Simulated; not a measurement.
# C₃H₉NSi: a spread of methods and bases

Aim: run C₃H₉NSi under a spread of inputs, and see what each costs and gives.

Computed with an electronic-structure code, Gaussian basis. Level: the settings change from run to run.

### Step 1. The molecule

The geometry comes from an earlier relaxation with PBE0-D4 in a triple-zeta def2 set; it is a stationary point, not always the lowest conformer.

SMILES `CCC(=N)[SiH3]`, 14 atoms, charge 0, spin multiplicity 1.

Atoms are counted from 1 here; the program's logs count them from 0.

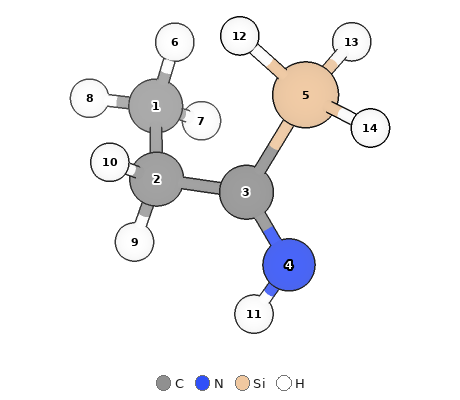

The structure; carbon grey, nitrogen blue, silicon light orange, hydrogen white; atoms are numbered from 1 in the order of the file.

Geometry (Å):

```
C    -0.7891    0.3483    1.4697
C     0.3747   -0.4778    0.9353
C     0.3345   -0.6433   -0.5592
N     0.3318   -1.7565   -1.1729
Si    0.2550    0.8923   -1.6786
H    -0.7926    1.3561    1.0457
H    -1.7465   -0.1178    1.2270
H    -0.7260    0.4500    2.5546
H     0.3905   -1.4693    1.4029
H     1.3172    0.0170    1.1998
H     0.3549   -2.5405   -0.5109
H     1.0546    1.9962   -1.0767
H    -1.1519    1.3630   -1.7874
H     0.7799    0.5530   -3.0204
```

### Step 2. B2GP-PLYP/def2-TZVPP

Set apart from the defaults: the search for lower states set to light.

in.yaml reads:

```yaml
crystal:
  periodic: [false, false, false]
  atoms:
    - {symbol: C, position_ang: [-0.789121, 0.348319, 1.469726]}
    - {symbol: C, position_ang: [0.374728, -0.477764, 0.935335]}
    - {symbol: C, position_ang: [0.334510, -0.643292, -0.559232]}
    - {symbol: N, position_ang: [0.331780, -1.756541, -1.172864]}
    - {symbol: Si, position_ang: [0.255041, 0.892279, -1.678578]}
    - {symbol: H, position_ang: [-0.792636, 1.356071, 1.045702]}
    - {symbol: H, position_ang: [-1.746526, -0.117814, 1.227031]}
    - {symbol: H, position_ang: [-0.725996, 0.450018, 2.554577]}
    - {symbol: H, position_ang: [0.390452, -1.469276, 1.402932]}
    - {symbol: H, position_ang: [1.317236, 0.017045, 1.199752]}
    - {symbol: H, position_ang: [0.354897, -2.540546, -0.510946]}
    - {symbol: H, position_ang: [1.054560, 1.996167, -1.076727]}
    - {symbol: H, position_ang: [-1.151876, 1.362957, -1.787414]}
    - {symbol: H, position_ang: [0.779853, 0.552979, -3.020396]}
basis:
  gaussian: {orbitals: def2-TZVPP}
hamiltonian: {xc: {name: B2GP-PLYP}}
scf: {lower_state_search: light}
output: {forces: true}
```

Started as:

```console
> dft run in.yaml --threads 4 --pin off --events-out ev --progress --plain --max-ram 10444MiB
```

What it wrote, shortened:

```text
Functional definition: B2GP-PLYP
  name "B2GP-PLYP"
  cite "Karton, Tarnopolsky, Lamère, Schatz & Martin, J. Phys. Chem. A 112, 12868 (2008) doi:10.1021/jp801805p"
  cite "Becke, Phys. Rev. A 38, 3098 (1988) doi:10.1103/PhysRevA.38.3098"
  cite "Lee, Yang & Parr, Phys. Rev. B 37, 785 (1988) doi:10.1103/PhysRevB.37.785"
[...]
1694 factors; integrals over basis functions are off by at most 1.1e-3 eV
[...]
mean field -12607.67322431 eV, -463.3234452057 hartree, gradient 5.2e-6 eV, S^2 0.000000; 0 other end points of the search recorded, 0 dependent functions left out
9 core orbitals not correlated: weight in the atoms' cores, before any rotation towards them, 1.000 or more for the frozen orbitals, at most 0.000 for the correlated occupied ones
reference -12607.67336643 eV, -463.3234504282 hartree; 15, 15 occupied and 268, 268 virtual orbitals, 1694 factors
second order -26.43750370 eV of doubles, -0.00000000 eV of singles
[...]
Total energy: -12617.19086776 eV, -463.6732121510 hartree
Atom 0 at    -0.789121     0.348319     1.469726 Å, force    -0.200110     0.144251     0.098915 eV/Å
Atom 1 at     0.374728    -0.477764     0.935335 Å, force     0.231752    -0.124102     0.175873 eV/Å
Atom 2 at     0.334510    -0.643292    -0.559232 Å, force    -0.005518     0.385752     0.062325 eV/Å
Atom 3 at     0.331780    -1.756541    -1.172864 Å, force    -0.007353    -0.449553    -0.076877 eV/Å
Atom 4 at     0.255041     0.892279    -1.678578 Å, force    -0.012540     0.153165    -0.150129 eV/Å
Atom 5 at    -0.792636     1.356071     1.045702 Å, force     0.001832    -0.152629     0.069911 eV/Å
Atom 6 at    -1.746526    -0.117814     1.227031 Å, force     0.135520     0.060644     0.035663 eV/Å
Atom 7 at    -0.725996     0.450018     2.554577 Å, force    -0.011345    -0.016086    -0.154415 eV/Å
Atom 8 at     0.390452    -1.469276     1.402932 Å, force    -0.010610     0.136447    -0.061420 eV/Å
Atom 9 at     1.317236     0.017045     1.199752 Å, force    -0.141276    -0.070573    -0.031496 eV/Å
Atom 10 at     0.354897    -2.540546    -0.510946 Å, force     0.000533     0.098223    -0.085887 eV/Å
Atom 11 at     1.054560     1.996167    -1.076727 Å, force    -0.097955    -0.149564    -0.073994 eV/Å
Atom 12 at    -1.151876     1.362957    -1.787414 Å, force     0.183025    -0.064810     0.014065 eV/Å
Atom 13 at     0.779853     0.552979    -3.020396 Å, force    -0.065954     0.048836     0.177467 eV/Å
Dipole moment:    -0.004490     0.095741     0.497502 e Å
```

Wall time 23 s (4 threads of Arm Neoverse V1, shared host); peak memory 1 GiB.

Largest force 0.456 eV/Å, dipole 2.43 D.

### Step 3. LC-wPBE/def2-SVPD

This run has a point charge of 2.00 e beside it.

in.yaml, as its differences from that of step 2:

```diff
@@ -18,5 +18,4 @@
 basis:
-  gaussian: {orbitals: def2-TZVPP}
-hamiltonian: {xc: {name: B2GP-PLYP}}
-scf: {lower_state_search: light}
+  gaussian: {orbitals: def2-SVPD, point_charges: [{charge: 2.00, position_ang: [4.129, 0.455, 0.234]}]}
+hamiltonian: {xc: {name: LC-wPBE}}
 output: {forces: true}
```

Same command.

What it wrote:

```text
Functional definition: LC-wPBE
  name "LC-wPBE"
  cite "Vydrov & Scuseria, J. Chem. Phys. 125, 234109 (2006) doi:10.1063/1.2409292"
  cite "Heyd & Scuseria, J. Chem. Phys. 120, 7274 (2004) doi:10.1063/1.1668634"
  cite "Ernzerhof & Perdew, J. Chem. Phys. 109, 3313 (1998) doi:10.1063/1.476928"
  cite "Perdew, Burke & Ernzerhof, Phys. Rev. Lett. 77, 3865 (1996) doi:10.1103/PhysRevLett.77.3865"
  parent pbe
  parameter omega = 0.4/bohr
  exchange = pbe_x_sr(omega) + exact_x_lr(omega)
  correlation = pbe_c
1486 factors; their error is unknown
763 factors; integrals over basis functions are off by at most 1.1e-5 eV
mean field evaluation 1: about -12610.8132 eV, gradient 3.8e1 eV
mean field evaluation 2: about -12612.5429 eV, gradient 3.1e1 eV
mean field evaluation 4: about -12614.5240 eV, gradient 2.6e0 eV
mean field evaluation 8: about -12614.5466 eV, gradient 5.0e-2 eV
mean field evaluation 16: about -12614.4671 eV, gradient 7.4e-4 eV
mean field -12614.46710332 eV, -463.5731156543 hartree, gradient 3.2e-5 eV, S^2 0.000000; 0 other end points of the search recorded, 0 dependent functions left out
the calculation of the forces begins
reference -12614.46710333 eV, -463.5731156546 hartree; 24, 24 occupied and 152, 152 virtual orbitals, 1486 factors
Total energy: -12614.46710333 eV, -463.5731156546 hartree
Atom 0 at    -0.789121     0.348319     1.469726 Å, force     0.464032     0.152395     0.132932 eV/Å
Atom 1 at     0.374728    -0.477764     0.935335 Å, force    -1.127441    -0.586042    -0.183022 eV/Å
Atom 2 at     0.334510    -0.643292    -0.559232 Å, force     0.453025     0.084085    -0.413154 eV/Å
Atom 3 at     0.331780    -1.756541    -1.172864 Å, force     0.281192     0.097263     0.430449 eV/Å
Atom 4 at     0.255041     0.892279    -1.678578 Å, force    -0.834882    -0.187073    -0.618666 eV/Å
Atom 5 at    -0.792636     1.356071     1.045702 Å, force    -0.045454     0.177220    -0.070837 eV/Å
Atom 6 at    -1.746526    -0.117814     1.227031 Å, force    -0.085651    -0.181626    -0.093396 eV/Å
Atom 7 at    -0.725996     0.450018     2.554577 Å, force    -0.054987    -0.014122     0.175560 eV/Å
Atom 8 at     0.390452    -1.469276     1.402932 Å, force     0.093080    -0.101170     0.169722 eV/Å
Atom 9 at     1.317236     0.017045     1.199752 Å, force     1.340976     0.585735     0.144692 eV/Å
Atom 10 at     0.354897    -2.540546    -0.510946 Å, force    -0.205818    -0.206100    -0.177381 eV/Å
Atom 11 at     1.054560     1.996167    -1.076727 Å, force     0.520865     0.186279     0.313290 eV/Å
Atom 12 at    -1.151876     1.362957    -1.787414 Å, force     0.154526     0.076044     0.124018 eV/Å
Atom 13 at     0.779853     0.552979    -3.020396 Å, force     0.221573    -0.016593     0.060394 eV/Å
Dipole moment:    -1.016037    -0.054353     0.323405 e Å
```

Wall time 3.5 s (4 threads of Arm Neoverse V1, shared host); peak memory 0.36 GiB.

Largest force 1.470 eV/Å, dipole 5.13 D.

### Step 4. revPBE0/pcseg-2

in.yaml, as its differences from that of step 3:

```diff
@@ -18,4 +18,4 @@
 basis:
-  gaussian: {orbitals: def2-SVPD, point_charges: [{charge: 2.00, position_ang: [4.129, 0.455, 0.234]}]}
-hamiltonian: {xc: {name: LC-wPBE}}
+  gaussian: {orbitals: pcseg-2}
+hamiltonian: {xc: {name: revPBE0}}
 output: {forces: true}
```

Same command.

What it wrote, shortened:

```text
Functional definition: revPBE0
  name "revPBE0"
  cite "Zhang & Yang, Phys. Rev. Lett. 80, 890 (1998) doi:10.1103/PhysRevLett.80.890"
  cite "Adamo & Barone, J. Chem. Phys. 110, 6158 (1999) doi:10.1063/1.478522"
  cite "Perdew, Burke & Ernzerhof, Phys. Rev. Lett. 77, 3865 (1996) doi:10.1103/PhysRevLett.77.3865"
[...]
1395 factors; their error is unknown
[...]
mean field -12623.31820104 eV, -463.8983874957 hartree, gradient 3.3e-5 eV, S^2 0.000000; 0 other end points of the search recorded, 0 dependent functions left out
[...]
reference -12623.31826025 eV, -463.8983896718 hartree; 24, 24 occupied and 256, 256 virtual orbitals, 1395 factors
Total energy: -12623.31826025 eV, -463.8983896718 hartree
Atom 0 at    -0.789121     0.348319     1.469726 Å, force    -0.127613     0.093460     0.082840 eV/Å
[...]
Atom 4 at     0.255041     0.892279    -1.678578 Å, force     0.008446     0.094863    -0.084680 eV/Å
Atom 5 at    -0.792636     1.356071     1.045702 Å, force    -0.011916    -0.019968     0.029816 eV/Å
Atom 6 at    -1.746526    -0.117814     1.227031 Å, force     0.004341     0.011466     0.015965 eV/Å
Atom 7 at    -0.725996     0.450018     2.554577 Å, force    -0.007059     0.001884    -0.004446 eV/Å
Atom 8 at     0.390452    -1.469276     1.402932 Å, force     0.004515     0.020129     0.002906 eV/Å
Atom 9 at     1.317236     0.017045     1.199752 Å, force    -0.010217    -0.013890     0.003739 eV/Å
Atom 10 at     0.354897    -2.540546    -0.510946 Å, force     0.000926     0.030416    -0.041650 eV/Å
Atom 11 at     1.054560     1.996167    -1.076727 Å, force     0.010989     0.015488    -0.008859 eV/Å
Atom 12 at    -1.151876     1.362957    -1.787414 Å, force    -0.013368     0.008291    -0.014725 eV/Å
Atom 13 at     0.779853     0.552979    -3.020396 Å, force     0.005118     0.008488    -0.017854 eV/Å
Dipole moment:    -0.005842     0.098718     0.508095 e Å
```

It took 5.5 s on 4 threads of Arm Neoverse V1, shared host; peak memory 0.81 GiB.

Largest force 0.272 eV/Å, dipole 2.49 D.

### Step 5. wB97X/cc-pVTZ

Options: charge -1, multiplicity 2, a grid of angular degree 47, the search for lower states set to light.

in.yaml, as its differences from that of step 4:

```diff
@@ -18,4 +18,6 @@
 basis:
-  gaussian: {orbitals: pcseg-2}
-hamiltonian: {xc: {name: revPBE0}}
-output: {forces: true}
+  gaussian: {orbitals: cc-pVTZ, final_grid: {core_spheres: 20, valence_spheres: 16, degree: 47}}
+total_charge: -1
+magnetization: {spin_polarized: true, initial_magnetization: 1}
+hamiltonian: {xc: {name: wB97X}}
+scf: {lower_state_search: light}
```

Same command.

What it wrote, shortened:

```text
Functional definition: wB97X
  name "wB97X"
  cite "Chai & Head-Gordon, J. Chem. Phys. 128, 084106 (2008) doi:10.1063/1.2834918"
  cite "Becke, J. Chem. Phys. 107, 8554 (1997) doi:10.1063/1.475007"
[...]
  # The coefficients of nought are those of the uniform gas.
[...]
      + exact_x_lr(omega)
[...]
      + integral(e_c_pw_opposite_spin*poly(b97_u_opposite, 1, cos1, cos2, cos3, cos4))
1491 factors; their error is unknown
385 factors; integrals over basis functions are off by at most 1.2e-5 eV
[...]
mean field -12623.90376614 eV, -463.9199066163 hartree, gradient 1.6e-5 eV, S^2 0.754660; 2 other end points of the search recorded, 0 dependent functions left out
reference -12623.90372851 eV, -463.9199052336 hartree; 25, 24 occupied and 255, 256 virtual orbitals, 1491 factors
Total energy: -12623.90372851 eV, -463.9199052336 hartree
```

It took 22 s on 4 threads of Arm Neoverse V1, shared host; peak memory 1.3 GiB.

⟨S²⟩ 0.755.

### Step 6. r2SCAN0/aug-pcseg-2

Set apart from the defaults: multiplicity 3, finite nuclei, D3(BJ) with three-body dispersion.

in.yaml, as its differences from that of step 5:

```diff
@@ -18,6 +18,5 @@
 basis:
-  gaussian: {orbitals: cc-pVTZ, final_grid: {core_spheres: 20, valence_spheres: 16, degree: 47}}
-total_charge: -1
-magnetization: {spin_polarized: true, initial_magnetization: 1}
-hamiltonian: {xc: {name: wB97X}}
-scf: {lower_state_search: light}
+  gaussian: {orbitals: aug-pcseg-2, nuclear_model: gaussian}
+magnetization: {spin_polarized: true, initial_magnetization: 2}
+hamiltonian: {xc: {name: r2SCAN0}, dispersion: d3bjatm}
+output: {forces: true}
```

The command is unchanged.

What it wrote, shortened:

```text
Functional definition: r2SCAN0
  name "r2SCAN0"
  cite "Bursch, Neugebauer, Ehlert & Grimme, J. Chem. Phys. 156, 134105 (2022) doi:10.1063/5.0086040"
  cite "Furness, Kaplan, Ning, Perdew & Sun, J. Phys. Chem. Lett. 11, 8208 (2020) doi:10.1021/acs.jpclett.0c02405"
  cite "Furness, Kaplan, Ning, Perdew & Sun, J. Phys. Chem. Lett. 11, 9248 (2020) doi:10.1021/acs.jpclett.0c03077"
  parent r2scan
[...]
1689 factors; their error is unknown
[...]
mean field -12618.81125227 eV, -463.7327601834 hartree, gradient 2.6e-5 eV, S^2 2.013581; 2 other end points of the search recorded, 0 dependent functions left out
[...]
reference -12618.81128502 eV, -463.7327613870 hartree; 25, 23 occupied and 416, 418 virtual orbitals, 1689 factors
Total energy: -12618.91565413 eV, -463.7365968811 hartree
Atom 0 at    -0.789121     0.348319     1.469726 Å, force    -0.171124    -0.052184     0.024164 eV/Å
[...]
Atom 4 at     0.255041     0.892279    -1.678578 Å, force    -0.031119    -0.510097     0.751736 eV/Å
Atom 5 at    -0.792636     1.356071     1.045702 Å, force     0.045209    -0.235505     0.052776 eV/Å
Atom 6 at    -1.746526    -0.117814     1.227031 Å, force     0.188612     0.086759     0.021991 eV/Å
Atom 7 at    -0.725996     0.450018     2.554577 Å, force     0.040773    -0.025853    -0.091528 eV/Å
Atom 8 at     0.390452    -1.469276     1.402932 Å, force    -0.023809     0.202803    -0.023336 eV/Å
Atom 9 at     1.317236     0.017045     1.199752 Å, force    -0.122040    -0.161524     0.058760 eV/Å
Atom 10 at     0.354897    -2.540546    -0.510946 Å, force    -0.048952    -0.862721    -1.875721 eV/Å
Atom 11 at     1.054560     1.996167    -1.076727 Å, force    -0.066529    -0.101035    -0.011548 eV/Å
Atom 12 at    -1.151876     1.362957    -1.787414 Å, force     0.058093     0.103823    -0.168914 eV/Å
Atom 13 at     0.779853     0.552979    -3.020396 Å, force    -0.064867     0.022839     0.028094 eV/Å
Dipole moment:    -0.003470    -0.168421     0.365082 e Å
```

It took 99 s on 4 threads of Arm Neoverse V1, shared host; peak memory 3.1 GiB.

Largest force 4.785 eV/Å, dipole 1.93 D, ⟨S²⟩ 2.014.

(Part 1 of 2 ends here.)
